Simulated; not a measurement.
**Run report: AlWB, single-point calculation**

- system: AlWB (Cmcm, 6 atoms in the cell)
- method: DFT, PBE, PAW, plane waves, scalar-relativistic, no spin polarisation

The structure derives from an entry of the Crystallography Open Database. It belongs to a series of runs on one base structure; here: cold smearing, width 0.05 eV. Figures and captions count atoms from 1; the log counts them from 0 in places.

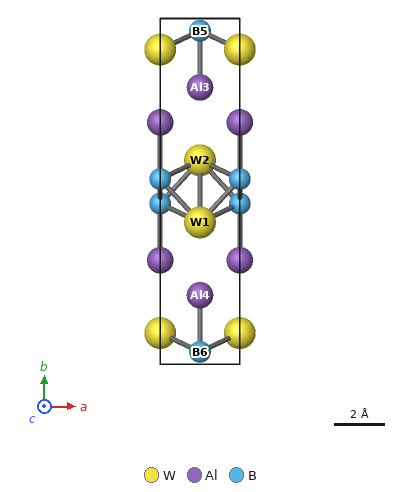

**Figure 1.** The structure (ball-and-stick view of the cell 2 times as large as that of the calculation, set on its symmetry axes, along the c axis; atoms are numbered from 1 in the order of the input). An atom can appear more than once, as a periodic image.

**Input file**
```yaml
crystal:
  lattice:
    - [1.6008, -6.95295, 0.0]
    - [1.6008, 6.95295, 0.0]
    - [0.0, 0.0, 3.102]
  atoms:
    - { symbol: W, position: [0.08998, 0.91002, 0.75] }
    - { symbol: W, position: [0.91002, 0.08998, 0.25] }
    - { symbol: Al, position: [0.69942, 0.30058, 0.25] }
    - { symbol: Al, position: [0.30058, 0.69942, 0.75] }
    - { symbol: B, position: [0.5355, 0.4645, 0.25] }
    - { symbol: B, position: [0.4645, 0.5355, 0.75] }
hamiltonian:
  xc: pbe
  pseudopotentials: { kind: paw }
basis:
  ecutwfc: 420
kpoints:
  mp_grid: { grid: [6, 6, 6] }
scf:
  occupations: { method: cold, width: 0.05 }
  lower_state_search: "off"
  max_iter: 60
output:
  forces: true
  stress: true
```

Hardware: 2 threads of Arm Neoverse V2, 24 GiB of memory available, shared host.

Run as:
```bash
dft run input.yaml --threads 2 --pin off --max-ram 5120MiB --backend cpu --events-out ev --progress --plain --runs-dir out
```

**Log**
```
basis.fft_grid_basis auto: the FFT boxes are laid along the combinations [[1, 1, 0], [0, 1, 0], [0, 0, 1]] of the cell's own vectors, 3.202, 7.135 and 3.102 Å long. The dense box has 24×48×24 points. Along the cell's own vectors, as sized, it would have 48×48×24, 2.00 times as many. [...]
Engine: dft, aarch64-unknown-linux-gnu
Pseudopotentials: kind: paw
Pseudopotential: W, paw, valence charge 14, recommended cutoff 420 eV (normal), W.paw
Pseudopotential: Al, paw, valence charge 3, recommended cutoff 420 eV (normal), Al.paw
Pseudopotential: B, paw, valence charge 3, recommended cutoff 420 eV (normal), B.paw
Functional definition: PBE
  parameter kappa = 0.804
  parameter beta = 0.06672455060314922
  exchange = pbe_x(kappa = kappa, mu = beta*pi^2/3)
  correlation = pbe_c(beta = beta)
Crystal: 6 atoms, lattice volume = 69.052 Å³
Basis set: ecut = 420 eV, 1337 PW (Γ), FFT grids on a1+a2, a2, a3, exchange–correlation on 48×96×48 points (8 copies of the dense FFT grid, shifted against one another)
Bands: 26, of which v1, the nominal top of the filled ones, is band 20 counted from 1 (19 counted from 0)
Symmetry: 8 space group operations
Space group: Cmcm (ITA 63), of the structure as read, at distance tolerance 4.1e-5 Å
k-points: 52 of 216
Non-local potential: W, projectors of the file, l = 0: 3, l = 1: 2, l = 2: 2, l = 3: 1
Non-local potential: Al, projectors of the file, l = 0: 2, l = 1: 2, l = 2: 1
Non-local potential: B, projectors of the file, l = 0: 2, l = 1: 2, l = 2: 1
PAW form: soft (Blöchl's): semilocal exchange-correlation on the pseudo side does not see the compensation charge
PAW one-centre angular grid: W, 590 points (default); XC on 64 Gauss nodes
PAW one-centre angular grid: Al, 110 points (default); XC on 64 Gauss nodes
PAW one-centre angular grid: B, 110 points (default); XC on 64 Gauss nodes
Initial density: superposition of atomic densities (neutral atoms: chi_scale 0, normalization atom), corrected by the library's trained network
Initial wavefunctions: pseudopotential atomic-orbital guess
Functional: x = pbe(κ = 0.804, μ = 0.2195149727645171), c = pbe(β = 0.06672455060314922)
SCF iter   1: F=—  HF=-22158.261531 eV  |F-HF|=—  |Δ(HF+E_count)|=         —  Δρ=2.71e-3  dr2=9.21e-3  ethr=1.77e-3  ⟨swp⟩=6.5  Hψ=6780  notcnv=0
preconditioner: auto → Resta (q_TF=auto, 2.491 Å⁻¹)  ε∞=9.2  [insulator: Δε(μ)=0.065 eV  Ē_g=7.632 eV  σ=0.050 eV  W_gap=0.81  n_scr=18 (ndim 8)  ℏωp=21.9 eV  f_vac=0.000  D(μ)=0.57/eV (n_scr^D=2)  ε∞_Penn≈9.2]
SCF iter   2: F=—  HF=-22158.260780 eV  |F-HF|=—  |Δ(HF+E_count)|=   7.51e-4  S|Δr|=    0.00e0  Δρ=1.50e-3  dr2=2.32e-3  ethr=2.30e-5  ⟨swp⟩=1.1  Hψ=1774  notcnv=0  defer=2
SCF iter   3: F=—  HF=-22158.260690 eV  |F-HF|=—  |Δ(HF+E_count)|=   9.05e-5  S|Δr|=    0.00e0  Δρ=1.75e-4  dr2=2.31e-5  ethr=5.80e-6  ⟨swp⟩=2.1  Hψ=1693  notcnv=0  defer=2
SCF iter   4: F=—  HF=-22158.260640 eV  |F-HF|=—  |Δ(HF+E_count)|=   5.00e-5  S|Δr|=    0.00e0  Δρ=4.54e-5  dr2=2.32e-6  ethr=5.78e-8  ⟨swp⟩=2.1  Hψ=1856  notcnv=0  defer=2
SCF iter   5: F=-22158.260639 eV  HF=-22158.260639 eV  |F-HF|=2.63e-8  |Δ(HF+E_count)|=   2.47e-7  S|Δr|=    0.00e0  Δρ=8.64e-6  dr2=5.33e-8  ethr=2.50e-10  ⟨swp⟩=3.9  Hψ=5314  notcnv=0
SCF 1 converged in 5 iterations: F = -22158.260639 eV  dr2 = 5.33e-8
  greatest PAW one-centre occupation: 0.999 electrons in one spin orbital (limit 2), on the W atom at site 1 (counted from 0), in its partial waves of l = 0
```

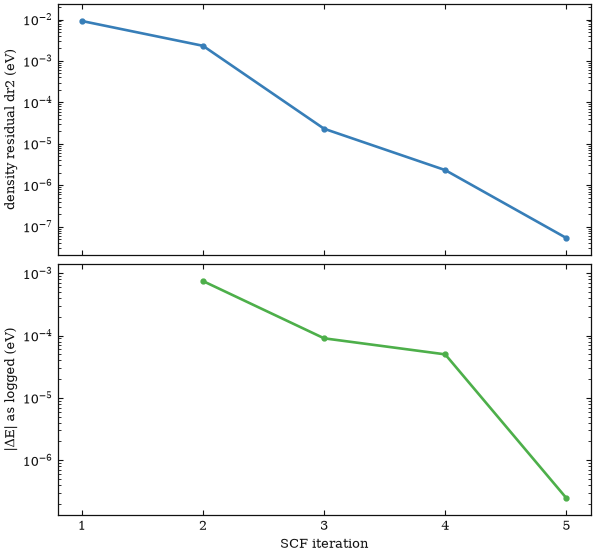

**Figure 2.** Convergence of the self-consistent field: density residual dr2 and size of the energy change against the SCF iteration. The residual falls at every step.

```
SCF converged after 5 iterations
Stability not checked: this state was not tested for a lower state beside it, because cold or Methfessel-Paxton smearing, or corrected tetrahedra, fill the levels in a way that the test cannot read (fill_not_monotonic; see scf.lower_state_search)
Free energy (F): -22158.260639 eV
Harris-Foulkes:  -22158.260639 eV  (|F-HF|=2.63e-8)
Internal energy: -22158.261422 eV  (E = F + TS)
E sigma→0 (E₀):  -22158.260900 eV
Entropy (-TS):   0.000783 eV (0.130 meV/atom)
Fermi energy:    16.912025 eV
--- Per-component energies (eV) ---
  E_band       = -209.685737
  E_kinetic    = 1057.637270
  E_local      = -2419.489323  (includes V_loc(G=0)·N_el)
  E_nonlocal   = 43.803975
  E_hartree    = 996.239643
  E_xc         = -683.403017
  E_vxc        = -619.496314  (∫ρ·V_xc dr)
  E_paw        = -18218.353144  (= ΣΔE_a)
  E_vpaw       = -264.628010  (= ΣTr[D̂ρ^β])
  E_aug_tail   = -0.000118  (compensation charges beyond the density's cutoff)
  E_ewald      = -2934.696708
  E_smearing   = 0.000783  (= −TS)
  E_closure    = -0.000000  (closes the sum)
  Σ components = -22158.260639   (vs F -22158.260639, Δ=0.00e0)
--- Forces (eV/Å), atoms counted from 1 ---
  atom   1  W      0.00000000    -0.16474156     0.00000000
  atom   2  W     -0.00000000     0.16474156    -0.00000000
  atom   3  Al    -0.00000000    -0.20437569    -0.00000000
  atom   4  Al     0.00000000     0.20437569     0.00000000
  atom   5  B     -0.00000000     0.26274750    -0.00000000
  atom   6  B      0.00000000    -0.26274750     0.00000000
  max |Σ_I F_I| component: 6.94e-18 eV/Å
--- Stress (GPa, compression-positive) ---
        4.822262      -0.000000      -0.000000
       -0.000000       4.692984       0.000000
       -0.000000       0.000000       4.487684
  P = ⅓ Tr σ = 4.6676 GPa (46.676 kbar)
```

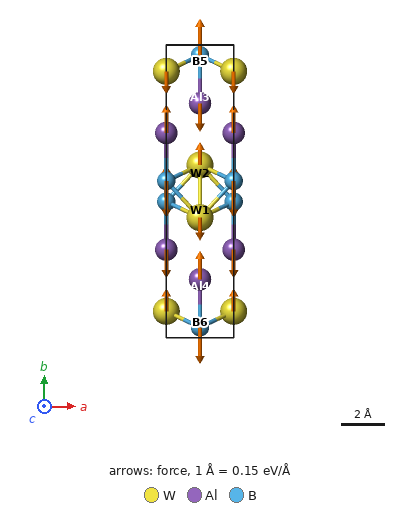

**Figure 3.** Forces on the atoms as orange arrows (ball-and-stick view of the cell 2 times as large as that of the calculation, set on its symmetry axes, along the c axis; atoms are numbered from 1 in the order of the input). The largest act on B5, B6 (0.26 eV/Å); Al3, Al4 (0.20 eV/Å); W1, W2 (0.16 eV/Å). The geometry is not a stationary point of this energy.

**Key numbers**

```csv
quantity,value
outcome,converged
space group (tolerance 0.01 Å),Cmcm (63)
electrons treated,40
free energy,−22158.2606 eV
Fermi energy,16.912 eV
pressure,4.67 GPa
largest force (length of the vector),0.263 eV/Å
wall time,1.9 s (CPU time 3.5 s)
peak memory,0.38 GiB
```

Spin–orbit coupling is left out, which matters for W.
